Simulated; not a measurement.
## Geometry relaxation, with input and output: MnCu (part 1 of 3)

MnCu (4 atoms in the cell), computed with DFT PBEsol, scalar-relativistic, plane waves, PAW, spin-polarised.

The structure was made by swapping elements on the sites of another compound; it need not be a known phase. It belongs to a series of runs on one base structure; here: Sn -> Mn on all its sites, cell and atoms relaxed. Figures and captions count atoms from 1; the log counts them from 0 in places.

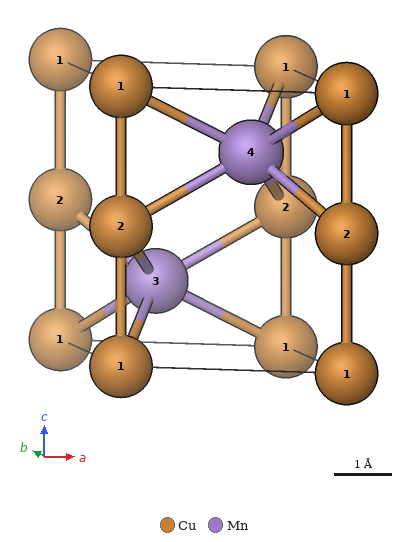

**Figure 1.** The starting structure (ball-and-stick view of the cell of the calculation, seen slightly off an axis; atoms are numbered from 1 in the order of the input).

**Input**
```yaml
crystal:
  lattice:
    - [4.1199822646, 0.0, 0.0]
    - [-2.0599911323, 3.5680093042, 0.0]
    - [0.0, 0.0, 4.9745040838]
  atoms:
    - { symbol: Cu, position: [0.0, 0.0, 0.0], spin: 0.14 }
    - { symbol: Cu, position: [0.0, 0.0, 0.5], spin: 0.14 }
    - { symbol: Mn, position: [0.3333333333, 0.6666666667, 0.25], spin: 4.4 }
    - { symbol: Mn, position: [0.6666666667, 0.3333333333, 0.75], spin: 4.4 }
basis:
  ecutwfc: 420
kpoints:
  mp_grid: { grid: [6, 6, 4] }
hamiltonian:
  xc: pbesol
scf:
  occupations: { method: gaussian, width: 0.1 }
output:
  forces: true
  stress: true
  eigenvalues: true
  populations: true
magnetization:
  spin_polarized: true
relax:
  adjacent_minimum: "off"
  f_tol: 0.05
  max_steps: 60
  cell: { stress_tol: 0.5 }
```

Command:
```bash
dft run input.yaml --threads 1 --pin off --max-ram 2560MiB --backend cpu --events-out ev --progress --plain --runs-dir out
```

**Output**
```
Engine: dft, aarch64-unknown-linux-gnu
Pseudopotentials: kind: paw
Pseudopotential: Cu, paw, valence charge 19, recommended cutoff 420 eV (normal), Cu.paw
Pseudopotential: Mn, paw, valence charge 15, recommended cutoff 420 eV (normal), Mn.paw
Functional definition: PBEsol
  exchange = pbesol_x
  correlation = pbesol_c
Crystal: 4 atoms, lattice volume = 73.126 Å³
Basis set: ecut = 420 eV, 1397 PW (Γ), exchange–correlation on 60×60×72 points (8 copies of the dense FFT grid, shifted against one another)
Bands: 47, of which v1, the nominal top of the filled ones, is band 34 counted from 1 (33 counted from 0)
Symmetry: 24 space group operations
Space group: P63/mmc (ITA 194), of the structure as read, at distance tolerance 4.2e-5 Å
Magnetic group: BNS 194.263 (UNI 1493), of the structure as read, at distance tolerance 4.2e-5 Å
k-points: 21 of 144
Non-local potential: Cu, projectors of the file, l = 0: 3, l = 1: 2, l = 2: 3, l = 3: 1
Non-local potential: Mn, projectors of the file, l = 0: 3, l = 1: 2, l = 2: 3, l = 3: 1
PAW form: soft (Blöchl's): semilocal exchange-correlation on the pseudo side does not see the compensation charge
PAW frozen core: Cu, regenerated for the run's functional, and the local potential with it (the file was generated under x = pbe(κ = 0.804, μ = 0.2195149727645171), c = pbe(β = 0.06672455060314922))
PAW frozen core: Mn, regenerated for the run's functional, and the local potential with it (the file was generated under x = pbe(κ = 0.804, μ = 0.2195149727645171), c = pbe(β = 0.06672455060314922))
PAW one-centre angular grid: Cu, 590 points (default); XC on 64 Gauss nodes
PAW one-centre angular grid: Mn, 590 points (default); XC on 64 Gauss nodes
Initial density: superposition of atomic densities (chi_scale 0.1, normalization cell)
Starting moments: Σ|m| = 9.08 μB on 4 of 4 sites
Initial wavefunctions: pseudopotential atomic-orbital guess
Functional: x = pbesol(κ = 0.804, μ = 0.12345679012345678), c = pbesol(β = 0.046)
SCF iter   1: F=—  HF=-20913.895411 eV  |F-HF|=—  |Δ(HF+E_count)|=         —  Δρ=1.65e-1 (↑1.04e-1 ↓1.65e-1)  dr2=3.82e1  dr2_m=6.34e-1  M=8.836 μB ∫|m|=8.954 μB  β_m=0.30  ethr=3.10e-3  ⟨swp⟩=5.8  Hψ=6478  notcnv=0  defer=12
Mixer restart at iter 1: flushing history
preconditioner: auto → Kerker (q_TF=auto, 2.695 Å⁻¹)  [metal: Δε(μ)=0.004 eV  Ē_g=6.733 eV  σ=0.100 eV  W_gap=0.02  n_scr=22 (ndim 8)  ℏωp=26.1 eV  f_vac=0.005  D(μ)=2.91/eV (n_scr^D=22)]
spin=Collinear: Kerker preconditioning applied to the charge; magnetization (m = ρ↑ − ρ↓) channel mixes plain (no charge-response kernel on spin).
SCF iter   2: F=—  HF=-20912.753854 eV  |F-HF|=—  |Δ(HF+E_count)|=    1.14e0  Δρ=4.33e-2 (↑4.17e-2 ↓4.33e-2)  dr2=2.45e0  dr2_m=1.29e-2  M=8.757 μB ∫|m|=8.881 μB  β_m=0.26  ethr=3.10e-3  ⟨swp⟩=3.0  Hψ=5167  notcnv=0  defer=162
SCF iter   3: F=—  HF=-20911.496762 eV  |F-HF|=—  |Δ(HF+E_count)|=    1.26e0  Δρ=1.83e-2 (↑9.02e-3 ↓1.83e-2)  dr2=3.96e-1  dr2_m=4.48e-2  M=8.815 μB ∫|m|=8.966 μB  β_m=0.41  ethr=3.10e-3  ⟨swp⟩=2.3  Hψ=3547  notcnv=0  defer=162
SCF iter   4: F=—  HF=-20911.432146 eV  |F-HF|=—  |Δ(HF+E_count)|=   6.46e-2  Δρ=1.54e-2 (↑7.28e-3 ↓1.54e-2)  dr2=3.37e-1  dr2_m=1.55e-2  M=8.762 μB ∫|m|=8.991 μB  β_m=0.56  ethr=5.82e-4  ⟨swp⟩=2.0  Hψ=3194  notcnv=0  defer=162
SCF iter   5: F=—  HF=-20911.441257 eV  |F-HF|=—  |Δ(HF+E_count)|=   9.11e-3  Δρ=6.38e-3 (↑4.96e-3 ↓6.38e-3)  dr2=4.14e-2  dr2_m=2.15e-3  M=8.671 μB ∫|m|=8.955 μB  β_m=0.78  ethr=4.95e-4  ⟨swp⟩=2.1  Hψ=2986  notcnv=0  defer=162
SCF iter   6: F=—  HF=-20911.446137 eV  |F-HF|=—  |Δ(HF+E_count)|=         —  Δρ=3.31e-3 (↑3.31e-3 ↓2.38e-3)  dr2=1.34e-2  dr2_m=2.14e-4  M=8.659 μB ∫|m|=8.950 μB  β_m=0.78  ethr=6.09e-5  ⟨swp⟩=2.5  Hψ=3274  notcnv=0  defer=162
Mixer restart at iter 6: flushing history
SCF iter   7: F=—  HF=-20911.449996 eV  |F-HF|=—  |Δ(HF+E_count)|=   3.86e-3  Δρ=2.40e-3 (↑2.40e-3 ↓1.66e-3)  dr2=4.32e-3  dr2_m=8.72e-4  M=8.645 μB ∫|m|=8.942 μB  β_m=0.64  ethr=1.98e-5  ⟨swp⟩=2.1  Hψ=3467  notcnv=0  defer=162
SCF iter   8: F=—  HF=-20911.446475 eV  |F-HF|=—  |Δ(HF+E_count)|=   3.52e-3  Δρ=1.35e-3 (↑1.25e-3 ↓1.35e-3)  dr2=3.46e-3  dr2_m=5.19e-5  M=8.645 μB ∫|m|=8.943 μB  β_m=0.68  ethr=6.36e-6  ⟨swp⟩=2.0  Hψ=3624  notcnv=0  defer=162
SCF iter   9: F=—  HF=-20911.446340 eV  |F-HF|=—  |Δ(HF+E_count)|=   1.35e-4  Δρ=6.74e-4 (↑6.74e-4 ↓5.11e-4)  dr2=6.00e-4  dr2_m=3.10e-5  M=8.647 μB ∫|m|=8.946 μB  β_m=0.58  ethr=5.08e-6  ⟨swp⟩=2.0  Hψ=2851  notcnv=0  defer=162
SCF iter  10: F=—  HF=-20911.446075 eV  |F-HF|=—  |Δ(HF+E_count)|=   2.65e-4  Δρ=2.63e-4 (↑2.17e-4 ↓2.63e-4)  dr2=1.00e-4  dr2_m=4.96e-6  M=8.645 μB ∫|m|=8.945 μB  β_m=0.79  ethr=8.82e-7  ⟨swp⟩=2.2  Hψ=2799  notcnv=0  defer=162
SCF iter  11: F=—  HF=-20911.446083 eV  |F-HF|=—  |Δ(HF+E_count)|=   8.34e-6  Δρ=1.93e-4 (↑9.26e-5 ↓1.93e-4)  dr2=3.77e-5  dr2_m=1.95e-6  M=8.644 μB ∫|m|=8.945 μB  β_m=0.89  ethr=1.48e-7  ⟨swp⟩=2.0  Hψ=2684  notcnv=0  defer=162
SCF iter  12: F=—  HF=-20911.446081 eV  |F-HF|=—  |Δ(HF+E_count)|=   2.15e-6  Δρ=1.70e-5 (↑1.41e-5 ↓1.70e-5)  dr2=8.14e-7  dr2_m=9.14e-9  M=8.643 μB ∫|m|=8.944 μB  β_m=0.95  ethr=5.54e-8  ⟨swp⟩=2.0  Hψ=2648  notcnv=0  defer=162
SCF iter  13: F=—  HF=-20911.446081 eV  |F-HF|=—  |Δ(HF+E_count)|=   1.44e-7  Δρ=9.89e-6 (↑5.21e-6 ↓9.89e-6)  dr2=1.40e-7  dr2_m=1.08e-8  M=8.643 μB ∫|m|=8.944 μB  β_m=0.97  ethr=1.20e-9  ⟨swp⟩=2.0  Hψ=2670  notcnv=0  defer=162
SCF iter  14: F=—  HF=-20911.446081 eV  |F-HF|=—  |Δ(HF+E_count)|=   2.87e-9  Δρ=2.58e-6 (↑2.58e-6 ↓2.50e-6)  dr2=1.55e-8  dr2_m=2.91e-10  M=8.643 μB ∫|m|=8.944 μB  β_m=0.99  ethr=2.06e-10  ⟨swp⟩=2.1  Hψ=2565  notcnv=0  defer=162
SCF iter  15: F=-20911.446081 eV  HF=-20911.446081 eV  |F-HF|=3.53e-10  |Δ(HF+E_count)|=   1.42e-9  Δρ=7.79e-7 (↑5.67e-7 ↓7.79e-7)  dr2=1.08e-9  dr2_m=2.11e-11  M=8.643 μB ∫|m|=8.944 μB  ethr=2.28e-11  ⟨swp⟩=7.3  Hψ=7946  notcnv=0
SCF 1 converged in 15 iterations: F = -20911.446081 eV  dr2 = 1.08e-9
  greatest PAW one-centre occupation: 1.002 electrons in one spin orbital (limit 2), on the Mn atom at site 3 (counted from 0), in its partial waves of l = 1
relax step   1: F+E_penalty+E_count = -20911.44608114 eV  Δ(F+E_penalty+E_count) = +0.000e0 eV  max|allowed force component| = 3.701e-17 eV/Å  Δτ_max = 0.0000 Å  P = -12.695 GPa  Ω = 73.126 Å³  (15 SCF iters, dr2 threshold 1.00e-7 eV, accepted)
Crystal: 4 atoms, lattice volume = 63.544 Å³
Basis set: ecut = 420 eV, 1263 PW (Γ), exchange–correlation on 60×60×72 points (8 copies of the dense FFT grid, shifted against one another)
Initial density: handed on by an earlier stage of this run
Starting moments: Σ|m| = 9.08 μB on 4 of 4 sites; this step starts from the density that it was given
Initial wavefunctions: those handed on with the density
iter 1 solved again at ethr=2.51e-3 eV; its pass at ethr=3.10e-3 eV (dr2=1.71e0 eV) is discarded
SCF iter   1: F=—  HF=-20912.308460 eV  |F-HF|=—  |Δ(HF+E_count)|=         —  Δρ=4.54e-2 (↑2.99e-2 ↓4.54e-2)  dr2=1.71e0  dr2_m=3.51e-1  M=7.998 μB ∫|m|=8.321 μB  β_m=0.30  ethr=2.51e-3  ⟨swp⟩=1.0  Hψ=9144  notcnv=0
preconditioner: auto → Kerker (q_TF=auto, 2.759 Å⁻¹)  [metal: Δε(μ)=0.010 eV  Ē_g=8.056 eV  σ=0.100 eV  W_gap=0.06  n_scr=22 (ndim 8)  ℏωp=27.9 eV  f_vac=0.000  D(μ)=5.03/eV (n_scr^D=58)]
spin=Collinear: Kerker preconditioning applied to the charge; magnetization (m = ρ↑ − ρ↓) channel mixes plain (no charge-response kernel on spin).
SCF iter   2: F=—  HF=-20912.138831 eV  |F-HF|=—  |Δ(HF+E_count)|=   1.70e-1  Δρ=1.66e-2 (↑1.66e-2 ↓1.34e-2)  dr2=3.57e-2  dr2_m=1.06e-1  M=7.961 μB ∫|m|=8.304 μB  β_m=0.31  ethr=2.51e-3  ⟨swp⟩=2.0  Hψ=3201  notcnv=0
SCF iter   3: F=—  HF=-20912.099838 eV  |F-HF|=—  |Δ(HF+E_count)|=         —  Δρ=1.37e-2 (↑1.04e-2 ↓1.37e-2)  dr2=1.03e-1  dr2_m=6.82e-2  M=7.945 μB ∫|m|=8.306 μB  β_m=0.31  ethr=5.25e-5  ⟨swp⟩=2.0  Hψ=4116  notcnv=0  defer=159
Mixer restart at iter 3: flushing history
SCF iter   4: F=—  HF=-20912.088758 eV  |F-HF|=—  |Δ(HF+E_count)|=   1.11e-2  Δρ=8.49e-3 (↑7.67e-3 ↓8.49e-3)  dr2=2.87e-2  dr2_m=3.40e-2  M=7.923 μB ∫|m|=8.293 μB  β_m=0.55  ethr=5.25e-5  ⟨swp⟩=2.0  Hψ=2433  notcnv=0  defer=145
SCF iter   5: F=—  HF=-20912.097280 eV  |F-HF|=—  |Δ(HF+E_count)|=   8.52e-3  Δρ=5.10e-3 (↑3.01e-3 ↓5.10e-3)  dr2=2.97e-2  dr2_m=3.73e-3  M=7.877 μB ∫|m|=8.272 μB  β_m=0.49  ethr=4.21e-5  ⟨swp⟩=2.0  Hψ=3777  notcnv=0  defer=154
SCF iter   6: F=—  HF=-20912.089767 eV  |F-HF|=—  |Δ(HF+E_count)|=   7.51e-3  Δρ=2.98e-3 (↑1.80e-3 ↓2.98e-3)  dr2=6.45e-3  dr2_m=3.55e-4  M=7.859 μB ∫|m|=8.259 μB  β_m=0.74  ethr=4.21e-5  ⟨swp⟩=2.0  Hψ=3027  notcnv=0  defer=159
SCF iter   7: F=—  HF=-20912.091786 eV  |F-HF|=—  |Δ(HF+E_count)|=   2.02e-3  Δρ=9.31e-4 (↑9.28e-4 ↓9.31e-4)  dr2=1.15e-3  dr2_m=7.09e-5  M=7.861 μB ∫|m|=8.262 μB  β_m=0.65  ethr=9.49e-6  ⟨swp⟩=2.2  Hψ=3125  notcnv=0  defer=161
SCF iter   8: F=—  HF=-20912.091452 eV  |F-HF|=—  |Δ(HF+E_count)|=   3.34e-4  Δρ=2.93e-4 (↑2.93e-4 ↓1.21e-4)  dr2=3.51e-5  dr2_m=1.69e-5  M=7.858 μB ∫|m|=8.260 μB  β_m=0.65  ethr=1.69e-6  ⟨swp⟩=2.0  Hψ=2684  notcnv=0  defer=157
SCF iter   9: F=—  HF=-20912.091458 eV  |F-HF|=—  |Δ(HF+E_count)|=   6.15e-6  Δρ=7.56e-5 (↑5.57e-5 ↓7.56e-5)  dr2=6.54e-6  dr2_m=6.52e-7  M=7.858 μB ∫|m|=8.260 μB  β_m=0.83  ethr=5.16e-8  ⟨swp⟩=2.4  Hψ=2870  notcnv=0  defer=159
SCF iter  10: F=—  HF=-20912.091462 eV  |F-HF|=—  |Δ(HF+E_count)|=   4.30e-6  Δρ=3.13e-5 (↑3.08e-5 ↓3.13e-5)  dr2=2.68e-6  dr2_m=7.88e-8  M=7.857 μB ∫|m|=8.260 μB  β_m=0.91  ethr=9.62e-9  ⟨swp⟩=2.0  Hψ=2692  notcnv=0  defer=159
SCF iter  11: F=—  HF=-20912.091462 eV  |F-HF|=—  |Δ(HF+E_count)|=   3.25e-7  Δρ=2.57e-5 (↑1.24e-5 ↓2.57e-5)  dr2=7.99e-7  dr2_m=3.80e-8  M=7.857 μB ∫|m|=8.260 μB  β_m=0.96  ethr=3.94e-9  ⟨swp⟩=2.0  Hψ=2381  notcnv=0  defer=159
SCF iter  12: F=—  HF=-20912.091462 eV  |F-HF|=—  |Δ(HF+E_count)|=   7.80e-8  Δρ=8.13e-6 (↑7.10e-6 ↓8.13e-6)  dr2=8.90e-8  dr2_m=1.50e-9  M=7.857 μB ∫|m|=8.260 μB  β_m=0.90  ethr=1.18e-9  ⟨swp⟩=2.0  Hψ=2514  notcnv=0  defer=159
SCF iter  13: F=-20912.091462 eV  HF=-20912.091462 eV  |F-HF|=5.53e-9  |Δ(HF+E_count)|=   1.43e-8  Δρ=1.99e-6 (↑1.95e-6 ↓1.99e-6)  dr2=7.84e-9  dr2_m=1.48e-11  M=7.857 μB ∫|m|=8.260 μB  ethr=1.31e-10  ⟨swp⟩=6.4  Hψ=7162  notcnv=0
SCF 2 converged in 13 iterations: F = -20912.091462 eV  dr2 = 7.84e-9
relax step   2: F+E_penalty+E_count = -20912.09146170 eV  Δ(F+E_penalty+E_count) = -6.454e-1 eV  max|allowed force component| = 2.359e-16 eV/Å  Δτ_max = 0.0000 Å  P = -7.926 GPa  Ω = 63.544 Å³  energy of the carried Pulay correction = +3.001e-3 eV  (13 SCF iters, dr2 threshold 4.00e-7 eV, accepted)
Crystal: 4 atoms, lattice volume = 55.276 Å³
Basis set: ecut = 420 eV, 1095 PW (Γ), exchange–correlation on 60×60×72 points (8 copies of the dense FFT grid, shifted against one another)
iter 1 solved again at ethr=2.23e-3 eV; its pass at ethr=3.10e-3 eV (dr2=1.51e0 eV) is discarded
```

The PBEsol cell relaxation behind this (4 atoms in its input) took 59 s on one thread of Arm Neoverse V2, with a peak memory of 0.44 GiB. The host was shared with other jobs. The program was a development build.
